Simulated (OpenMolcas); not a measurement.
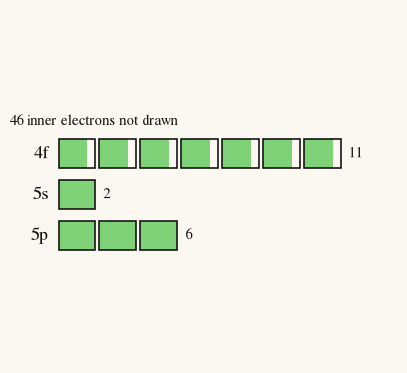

Figure 1. The outer shells of the leading configuration of the lowest level: a box for each of the 2l + 1 orbitals, shaded by the share of the shell that is filled, with the electron count at the right.

**Multiconfigurational calculation for Er³⁺ (part 1 of 2)**

Er³⁺, among 8 point charges of −0.75 e at 2.29 Å, square antiprism (D4d), axial distortion 1.07, whose field is part of the energies. Computed at this level: state-averaged CASSCF, active space 11 electrons in the shell 4f, basis ANO-RCC-VDZP, DKH2 scalar Hamiltonian, spin-orbit coupling by RASSI with atomic mean-field integrals (OpenMolcas).

**Input**
```
&GATEWAY
Coord
1

Er 0.0 0.0 0.0
Basis=ANO-RCC-VDZP
Group=NoSym
NoMove
AngMom=0.0 0.0 0.0
AMFI
XField
8 Angstrom 0
1.855959 0.768763 1.099326 -0.750000
-0.768763 1.855959 1.099326 -0.750000
-1.855959 -0.768763 1.099326 -0.750000
0.768763 -1.855959 1.099326 -0.750000
1.855959 -0.768763 -1.099326 -0.750000
0.768763 1.855959 -1.099326 -0.750000
-1.855959 0.768763 -1.099326 -0.750000
-0.768763 -1.855959 -1.099326 -0.750000
&SEWARD
&RASSCF
FileOrb=start.orb
Symmetry=1
Spin=4
nActEl=11 0 0
Inactive=27
Ras2=7
CIRoot=35 35 1
SDav=35
CIMx=300
Iter=120 100
PrWF=0.3
OrbListing=Nothing
MaxOrb=0
>>> COPY $Project.JobIph JOB001
&RASSCF
FileOrb=start.orb
Symmetry=1
Spin=2
nActEl=11 0 0
Inactive=27
Ras2=7
CIRoot=112 112 1
SDav=112
CIMx=300
Iter=120 100
PrWF=0.3
OrbListing=Nothing
MaxOrb=0
CIOnly
>>> COPY $Project.JobIph JOB002
&RASSI
NrOfJobIphs=2 30 64
1 2 3 4 5 6 7 8 9 10 11 12 13 14 15 16 17 18 19 20 21 22 23 24 25 26 27
28 29 30
1 2 3 4 5 6 7 8 9 10 11 12 13 14 15 16 17 18 19 20 21 22 23 24 25 26 27
28 29 30 31 32 33 34 35 36 37 38 39 40 41 42 43 44 45 46 47 48 49 50 51
52 53 54 55 56 57 58 59 60 61 62 63 64
IphNames
JOB001
JOB002
EJob
SpinOrbit
DIPRint=1.0
SOCoupling=1000.0
Subsets=2
Property=9
'ANGMOM' 1 'ANGMOM' 2 'ANGMOM' 3 'MLTPL  1' 1 'MLTPL  1' 2 'MLTPL  1' 3
'AMFI' 1 'AMFI' 2 'AMFI' 3
SOProperty=3
'ANGMOM' 1 'ANGMOM' 2 'ANGMOM' 3
```

The file start.orb holds starting orbitals from an earlier step. A driver script formed the levels outside the program, from RASSI's spin-orbit matrix and the active-space energies, averaged over the components of each term or state.

Hardware: 1 thread of Arm Neoverse V2, 24 GiB of memory available, shared host.

Run as:
```bash
OMP_NUM_THREADS=1 MOLCAS_MEM=2252 MOLCAS_PROJECT=a pymolcas a.inp > a.log  # once for each step of the input, in one work folder
```

**Output (extracts)**
```
--- SEWARD ---
Basis set label: ER.ANO-RCC...7S6P4D2F1G.

      Electronic valence basis set:
      ------------------
      Associated Effective Charge  68.000000 au
      Associated Actual Charge     68.000000 au
      Nuclear Model: Point charge

      Shell  nPrim  nBasis  Cartesian Spherical Contaminant
         s      25       7        X
         p      22       6        X
         d      15       4                 X
         f      11       2                 X
         g       4       1                 X
                  Relativistic Douglas-Kroll-Hess integrals:
                    - DKH order of Hamiltonian: 2
                    - DKH order of Properties : 0
                  Atomic mean-field integrals
--- RASSCF ---
Wave function specifications:
      -----------------------------

      Number of closed shell electrons          54
      Number of electrons in active shells      11
      Max number of holes in RAS1 space          0
      Max nr of electrons in RAS3 space          0
      Number of inactive orbitals               27
      Number of active orbitals                  7
      Number of secondary orbitals              34
      Spin quantum number                      1.5
      State symmetry                             1
Orbital specifications:
      -----------------------

      Symmetry species                           1
                                                 a
      Frozen orbitals                            0
      Inactive orbitals                         27
      Active orbitals                            7
      RAS1 orbitals                              0
      RAS2 orbitals                              7
      RAS3 orbitals                              0
      Secondary orbitals                        34
      Deleted orbitals                           0
      Number of basis functions                 68
      Number of CSFs                            35
      Number of root(s) required                35
      Iter CI   SX   CI       RASSCF       Energy    max ROT     max BLB   max BLB  Level Ln srch  Step   QN
          iter iter root      energy       change     param      element    value   shift minimum  type update
 Nr of preliminary CI iterations:   1
      Total energies have been shifted. Add               -13000.00 au
        1   1    8    0   -76.87189371    0.00E+00  -6.62E-02   34  59 1  3.70E-01*  0.00   0.00    SX    NO
        2   1    9    0   -76.90446021   -3.26E-02*  7.11E-02   31  56 1 -3.66E-01*  0.09   0.00    SX    NO
        3   1    8    0   -76.89627894    8.18E-03*  7.06E-02   33  58 1  3.89E-01*  0.00   0.00    SX    NO
        4   1    9    0   -76.89873940   -2.46E-03*  7.15E-02   31  56 1 -3.70E-01*  0.10   0.00    SX    NO
        5   1    8    0   -76.89235259    6.39E-03*  3.90E-02   31  56 1  3.97E-01*  0.00   0.50    SX   YES
        6   1    8    0   -77.02307416   -1.31E-01*  3.52E-03   31  56 1 -3.29E-02*  0.00   0.92    QN   YES
        7   1    7    0   -77.02408180   -1.01E-03*  5.96E-04   34  59 1  5.99E-03*  0.00   0.86    QN   YES
        8   1    5    0   -77.02410992   -2.81E-05* -3.01E-05   27  42 1  1.54E-04*  0.00   1.02    QN   YES
        9   1    4    0   -77.02410997   -4.81E-08*  4.28E-06   27  42 1  2.37E-05   0.00   1.11    QN   YES
       10   1    3    0   -77.02410997   -6.78E-10  -1.38E-06   24  36 1  6.50E-07   0.00   1.00    QN   YES
      Convergence after 10 iterations
       11   1    3    0   -77.02410997    1.46E-11  -1.38E-06   29  47 1  1.65E-07   0.00   1.00    QN   YES
      Natural orbitals and occupation numbers for root  1
      sym 1:   1.499973   1.500015   1.499985   2.000000   1.500015   1.500027   1.499985
      Natural orbitals and occupation numbers for root  2
      sym 1:   1.500027   1.499985   1.500015   2.000000   1.499985   1.499973   1.500015
      Natural orbitals and occupation numbers for root  3
      sym 1:   1.500000   1.500000   2.000000   1.000000   2.000000   1.500000   1.500000
::    RASSCF root number  1 Total energy: -13077.10783943
::    RASSCF root number  2 Total energy: -13077.10783943
::    RASSCF root number  3 Total energy: -13077.10732532
::    RASSCF root number  4 Total energy: -13077.10732532
::    RASSCF root number  5 Total energy: -13077.10673607
::    RASSCF root number  6 Total energy: -13077.10673598
::    RASSCF root number  7 Total energy: -13077.10650013
::    RASSCF root number  8 Total energy: -13077.10645511
::    RASSCF root number  9 Total energy: -13077.10645511
::    RASSCF root number 10 Total energy: -13077.10642467
::    RASSCF root number 11 Total energy: -13077.10642467
::    RASSCF root number 12 Total energy: -13077.10638031
::    RASSCF root number 13 Total energy: -13077.10638031
::    RASSCF root number 14 Total energy: -13077.02503245
::    RASSCF root number 15 Total energy: -13077.02482138
::    RASSCF root number 16 Total energy: -13077.02482138
::    RASSCF root number 17 Total energy: -13077.02414245
::    RASSCF root number 18 Total energy: -13077.02401979
::    RASSCF root number 19 Total energy: -13077.02401979
::    RASSCF root number 20 Total energy: -13077.02330610
::    RASSCF root number 21 Total energy: -13077.02330610
::    RASSCF root number 22 Total energy: -13076.97705057
::    RASSCF root number 23 Total energy: -13076.97705057
::    RASSCF root number 24 Total energy: -13076.97685072
::    RASSCF root number 25 Total energy: -13076.97685072
::    RASSCF root number 26 Total energy: -13076.97672535
::    RASSCF root number 27 Total energy: -13076.97672535
::    RASSCF root number 28 Total energy: -13076.97670109
::    RASSCF root number 29 Total energy: -13076.97659232
::    RASSCF root number 30 Total energy: -13076.97659229
--- RASSCF ---
Wave function specifications:
      -----------------------------

      Number of closed shell electrons          54
      Number of electrons in active shells      11
      Max number of holes in RAS1 space          0
      Max nr of electrons in RAS3 space          0
      Number of inactive orbitals               27
      Number of active orbitals                  7
      Number of secondary orbitals              34
      Spin quantum number                      0.5
      State symmetry                             1
Orbital specifications:
      -----------------------

      Symmetry species                           1
                                                 a
      Frozen orbitals                            0
      Inactive orbitals                         27
      Active orbitals                            7
      RAS1 orbitals                              0
      RAS2 orbitals                              7
      RAS3 orbitals                              0
      Secondary orbitals                        34
      Deleted orbitals                           0
      Number of basis functions                 68
      Number of CSFs                           112
      Number of root(s) required               112
      Iter CI   SX   CI       RASSCF       Energy    max ROT     max BLB   max BLB  Level Ln srch  Step   QN
          iter iter root      energy       change     param      element    value   shift minimum  type update
 Nr of preliminary CI iterations:   1
        1   1    0    0-13076.89920926    0.00E+00   0.00E+00   28  53 1 -1.14E-02*  0.00   0.00    SX    NO
      Natural orbitals and occupation numbers for root  1
      sym 1:   1.550627   1.549837   1.618260   1.562552   1.618260   1.549837   1.550627
      Natural orbitals and occupation numbers for root  2
      sym 1:   1.549626   1.560337   1.591301   1.613810   1.599525   1.535694   1.549706
      Natural orbitals and occupation numbers for root  3
      sym 1:   1.549706   1.560337   1.613810   1.535694   1.591301   1.599525   1.549626
::    RASSCF root number  1 Total energy: -13077.02575556
::    RASSCF root number  2 Total energy: -13077.02573843
::    RASSCF root number  3 Total energy: -13077.02573843
::    RASSCF root number  4 Total energy: -13077.02569546
::    RASSCF root number  5 Total energy: -13077.02569546
::    RASSCF root number  6 Total energy: -13077.02563332
::    RASSCF root number  7 Total energy: -13077.02563332
::    RASSCF root number  8 Total energy: -13077.02550231
::    RASSCF root number  9 Total energy: -13077.02550192
::    RASSCF root number 10 Total energy: -13077.02525062
::    RASSCF root number 11 Total energy: -13077.02525062
::    RASSCF root number 12 Total energy: -13076.99926828
::    RASSCF root number 13 Total energy: -13076.99919373
::    RASSCF root number 14 Total energy: -13076.99919373
::    RASSCF root number 15 Total energy: -13076.99893372
::    RASSCF root number 16 Total energy: -13076.99893372
::    RASSCF root number 17 Total energy: -13076.99838818
::    RASSCF root number 18 Total energy: -13076.99838818
::    RASSCF root number 19 Total energy: -13076.99752684
::    RASSCF root number 20 Total energy: -13076.99752644
::    RASSCF root number 21 Total energy: -13076.98693262
::    RASSCF root number 22 Total energy: -13076.98693262
::    RASSCF root number 23 Total energy: -13076.98552786
::    RASSCF root number 24 Total energy: -13076.98552786
::    RASSCF root number 25 Total energy: -13076.98450664
::    RASSCF root number 26 Total energy: -13076.98450664
::    RASSCF root number 27 Total energy: -13076.98378664
::    RASSCF root number 28 Total energy: -13076.98378647
::    RASSCF root number 29 Total energy: -13076.98329691
::    RASSCF root number 30 Total energy: -13076.98329691
```

(Continued in part 2.) Outcome of the run: converged.

Timing: the OpenMolcas run behind this took 24 s of wall time on one thread of Arm Neoverse V2. The machine was shared with other jobs, which can slow a run.
